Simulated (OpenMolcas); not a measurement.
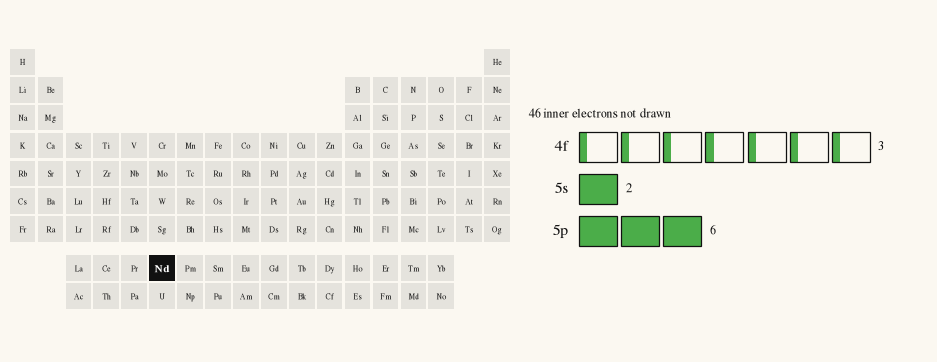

**Figure 1.** Left, the place of neodymium in the periodic table; right, the outer shells of the leading configuration of the lowest level: a box for each of the 2l + 1 orbitals, shaded by the share of the shell that is filled, with the electron count at the right.

## Nd³⁺: multiconfigurational calculation (part 1 of 2)

- system: Nd³⁺, among 6 point charges of −0.5 e at 2.79 Å, trigonal prism (D3h), axial distortion 0.86, whose field is part of the energies.
- method: state-averaged CASSCF, active space 3 electrons in the shell 4f, basis ANO-RCC-VDZP, DKH2 scalar Hamiltonian, spin-orbit coupling by RASSI with atomic mean-field integrals (OpenMolcas)

**Input**
```
&GATEWAY
Coord
1

Nd 0.0 0.0 0.0
Basis=ANO-RCC-VDZP
Group=NoSym
NoMove
AngMom=0.0 0.0 0.0
AMFI
XField
6 Angstrom 0
1.875038 0.000000 2.065994 -0.500000
-0.937519 1.623831 2.065994 -0.500000
-0.937519 -1.623831 2.065994 -0.500000
1.875038 0.000000 -2.065994 -0.500000
-0.937519 1.623831 -2.065994 -0.500000
-0.937519 -1.623831 -2.065994 -0.500000
&SEWARD
&RASSCF
FileOrb=start.orb
Symmetry=1
Spin=4
nActEl=3 0 0
Inactive=27
Ras2=7
CIRoot=35 35 1
SDav=35
CIMx=300
Iter=120 100
PrWF=0.3
OrbListing=Nothing
MaxOrb=0
>>> COPY $Project.JobIph JOB001
&RASSCF
FileOrb=start.orb
Symmetry=1
Spin=2
nActEl=3 0 0
Inactive=27
Ras2=7
CIRoot=112 112 1
SDav=112
CIMx=300
Iter=120 100
PrWF=0.3
OrbListing=Nothing
MaxOrb=0
CIOnly
>>> COPY $Project.JobIph JOB002
&RASSI
NrOfJobIphs=2 35 89
1 2 3 4 5 6 7 8 9 10 11 12 13 14 15 16 17 18 19 20 21 22 23 24 25 26 27
28 29 30 31 32 33 34 35
1 2 3 4 5 6 7 8 9 10 11 12 13 14 15 16 17 18 19 20 21 22 23 24 25 26 27
28 29 30 31 32 33 34 35 36 37 38 39 40 41 42 43 44 45 46 47 48 49 50 51
52 53 54 55 56 57 58 59 60 61 62 63 64 65 66 67 68 69 70 71 72 73 74 75
76 77 78 79 80 81 82 83 84 85 86 87 88 89
IphNames
JOB001
JOB002
EJob
SpinOrbit
DIPRint=1.0
SOCoupling=1000.0
Subsets=2
Property=9
'ANGMOM' 1 'ANGMOM' 2 'ANGMOM' 3 'MLTPL  1' 1 'MLTPL  1' 2 'MLTPL  1' 3
'AMFI' 1 'AMFI' 2 'AMFI' 3
SOProperty=3
'ANGMOM' 1 'ANGMOM' 2 'ANGMOM' 3
```

The file start.orb holds starting orbitals from an earlier step. A driver script formed the levels outside the program, from RASSI's spin-orbit matrix and the active-space energies, averaged over the components of each term or state.

**The program's output (extracts)**
```
--- SEWARD ---
Basis set label: ND.ANO-RCC...7S6P4D2F1G.

      Electronic valence basis set:
      ------------------
      Associated Effective Charge  60.000000 au
      Associated Actual Charge     60.000000 au
      Nuclear Model: Point charge

      Shell  nPrim  nBasis  Cartesian Spherical Contaminant
         s      25       7        X
         p      22       6        X
         d      15       4                 X
         f      11       2                 X
         g       4       1                 X
                  Relativistic Douglas-Kroll-Hess integrals:
                    - DKH order of Hamiltonian: 2
                    - DKH order of Properties : 0
                  Atomic mean-field integrals
--- RASSCF ---
Wave function specifications:
      -----------------------------

      Number of closed shell electrons          54
      Number of electrons in active shells       3
      Max number of holes in RAS1 space          0
      Max nr of electrons in RAS3 space          0
      Number of inactive orbitals               27
      Number of active orbitals                  7
      Number of secondary orbitals              34
      Spin quantum number                      1.5
      State symmetry                             1
Orbital specifications:
      -----------------------

      Symmetry species                           1
                                                 a
      Frozen orbitals                            0
      Inactive orbitals                         27
      Active orbitals                            7
      RAS1 orbitals                              0
      RAS2 orbitals                              7
      RAS3 orbitals                              0
      Secondary orbitals                        34
      Deleted orbitals                           0
      Number of basis functions                 68
      Number of CSFs                            35
      Number of root(s) required                35
      Iter CI   SX   CI       RASSCF       Energy    max ROT     max BLB   max BLB  Level Ln srch  Step   QN
          iter iter root      energy       change     param      element    value   shift minimum  type update
 Nr of preliminary CI iterations:   1
      Total energies have been shifted. Add                -9000.00 au
        1   1    7    0  -616.28605140    0.00E+00  -8.30E-02   27  42 1 -2.08E-01*  0.28   0.00    SX    NO
        2   1    7    0  -616.36720245   -8.12E-02* -3.53E-02   21  50 1  6.65E-02*  0.49   0.00    SX    NO
        3   1    6    0  -616.37502349   -7.82E-03*  7.68E-03   27  42 1 -1.66E-02*  0.43   0.00    SX    NO
        4   1    6    0  -616.37572150   -6.98E-04*  3.45E-03   21  50 1  5.81E-03*  0.45   0.00    SX    NO
        5   1    5    0  -616.37579412   -7.26E-05*  5.06E-04   27  39 1  1.81E-03*  0.44   0.82    QN   YES
        6   1    5    0  -616.37580201   -7.89E-06*  1.86E-04   27  39 1  5.61E-04*  0.44   1.16    QN   YES
        7   1    4    0  -616.37580240   -3.92E-07*  2.68E-05   27  39 1  6.29E-05   0.45   1.12    QN   YES
        8   1    3    0  -616.37580242   -1.12E-08* -9.70E-06   26  43 1 -2.53E-05   0.45   1.17    QN   YES
        9   1    3    0  -616.37580242   -9.99E-10  -4.57E-06   26  43 1 -8.58E-06   0.45   1.32    QN   YES
      Convergence after  9 iterations
       10   1    3    0  -616.37580242   -1.26E-10  -4.57E-06   27  39 1 -1.61E-06   0.45   1.32    QN   YES
      Natural orbitals and occupation numbers for root  1
      sym 1:   0.499998   0.498859   0.501139   0.000004   0.500001   0.500001   0.499998
      Natural orbitals and occupation numbers for root  2
      sym 1:   0.500000   0.499935   0.500065   0.000000   0.500000   0.500000   0.500000
      Natural orbitals and occupation numbers for root  3
      sym 1:   0.502467   0.497535   0.000000   0.999994   0.000006   0.502465   0.497533
::    RASSCF root number  1 Total energy:  -9616.44292089
::    RASSCF root number  2 Total energy:  -9616.44292089
::    RASSCF root number  3 Total energy:  -9616.44277820
::    RASSCF root number  4 Total energy:  -9616.44277820
::    RASSCF root number  5 Total energy:  -9616.44255024
::    RASSCF root number  6 Total energy:  -9616.44255024
::    RASSCF root number  7 Total energy:  -9616.44235092
::    RASSCF root number  8 Total energy:  -9616.44234338
::    RASSCF root number  9 Total energy:  -9616.44220638
::    RASSCF root number 10 Total energy:  -9616.44220638
::    RASSCF root number 11 Total energy:  -9616.44212870
::    RASSCF root number 12 Total energy:  -9616.44212870
::    RASSCF root number 13 Total energy:  -9616.44210441
::    RASSCF root number 14 Total energy:  -9616.37637758
::    RASSCF root number 15 Total energy:  -9616.37629489
::    RASSCF root number 16 Total energy:  -9616.37629489
::    RASSCF root number 17 Total energy:  -9616.37590015
::    RASSCF root number 18 Total energy:  -9616.37590015
::    RASSCF root number 19 Total energy:  -9616.37582550
::    RASSCF root number 20 Total energy:  -9616.37502628
::    RASSCF root number 21 Total energy:  -9616.37502195
::    RASSCF root number 22 Total energy:  -9616.33790856
::    RASSCF root number 23 Total energy:  -9616.33781754
::    RASSCF root number 24 Total energy:  -9616.33781754
::    RASSCF root number 25 Total energy:  -9616.33770250
::    RASSCF root number 26 Total energy:  -9616.33770250
::    RASSCF root number 27 Total energy:  -9616.33762937
::    RASSCF root number 28 Total energy:  -9616.33762937
::    RASSCF root number 29 Total energy:  -9616.33754468
::    RASSCF root number 30 Total energy:  -9616.33753962
--- RASSCF ---
Wave function specifications:
      -----------------------------

      Number of closed shell electrons          54
      Number of electrons in active shells       3
      Max number of holes in RAS1 space          0
      Max nr of electrons in RAS3 space          0
      Number of inactive orbitals               27
      Number of active orbitals                  7
      Number of secondary orbitals              34
      Spin quantum number                      0.5
      State symmetry                             1
Orbital specifications:
      -----------------------

      Symmetry species                           1
                                                 a
      Frozen orbitals                            0
      Inactive orbitals                         27
      Active orbitals                            7
      RAS1 orbitals                              0
      RAS2 orbitals                              7
      RAS3 orbitals                              0
      Secondary orbitals                        34
      Deleted orbitals                           0
      Number of basis functions                 68
      Number of CSFs                           112
      Number of root(s) required               112
      Iter CI   SX   CI       RASSCF       Energy    max ROT     max BLB   max BLB  Level Ln srch  Step   QN
          iter iter root      energy       change     param      element    value   shift minimum  type update
 Nr of preliminary CI iterations:   1
        1   1    0    0 -9616.27499413    0.00E+00   0.00E+00   30  55 1 -6.92E-03*  0.00   0.00    SX    NO
      Natural orbitals and occupation numbers for root  1
      sym 1:   0.408538   0.425002   0.472730   0.383866   0.418837   0.418722   0.472304
      Natural orbitals and occupation numbers for root  2
      sym 1:   0.472312   0.408538   0.418827   0.383866   0.472722   0.425002   0.418733
      Natural orbitals and occupation numbers for root  3
      sym 1:   0.410747   0.410747   0.479477   0.413507   0.440605   0.404312   0.440605
::    RASSCF root number  1 Total energy:  -9616.37686314
::    RASSCF root number  2 Total energy:  -9616.37686314
::    RASSCF root number  3 Total energy:  -9616.37686280
::    RASSCF root number  4 Total energy:  -9616.37686254
::    RASSCF root number  5 Total energy:  -9616.37685578
::    RASSCF root number  6 Total energy:  -9616.37685578
::    RASSCF root number  7 Total energy:  -9616.37685238
::    RASSCF root number  8 Total energy:  -9616.37682814
::    RASSCF root number  9 Total energy:  -9616.37682814
::    RASSCF root number 10 Total energy:  -9616.37671805
::    RASSCF root number 11 Total energy:  -9616.37671805
::    RASSCF root number 12 Total energy:  -9616.35556214
::    RASSCF root number 13 Total energy:  -9616.35549166
::    RASSCF root number 14 Total energy:  -9616.35549166
::    RASSCF root number 15 Total energy:  -9616.35528138
::    RASSCF root number 16 Total energy:  -9616.35528138
::    RASSCF root number 17 Total energy:  -9616.35492655
::    RASSCF root number 18 Total energy:  -9616.35492641
::    RASSCF root number 19 Total energy:  -9616.35441680
::    RASSCF root number 20 Total energy:  -9616.35441680
::    RASSCF root number 21 Total energy:  -9616.34497768
::    RASSCF root number 22 Total energy:  -9616.34497768
::    RASSCF root number 23 Total energy:  -9616.34440498
::    RASSCF root number 24 Total energy:  -9616.34440498
::    RASSCF root number 25 Total energy:  -9616.34386189
::    RASSCF root number 26 Total energy:  -9616.34386189
::    RASSCF root number 27 Total energy:  -9616.34337549
::    RASSCF root number 28 Total energy:  -9616.34337549
::    RASSCF root number 29 Total energy:  -9616.34297064
::    RASSCF root number 30 Total energy:  -9616.34296975
```

(Continued in part 2.) Outcome of the run: converged.

Time and hardware: the OpenMolcas run behind this took 30 s of wall time on one thread (processor not recorded).
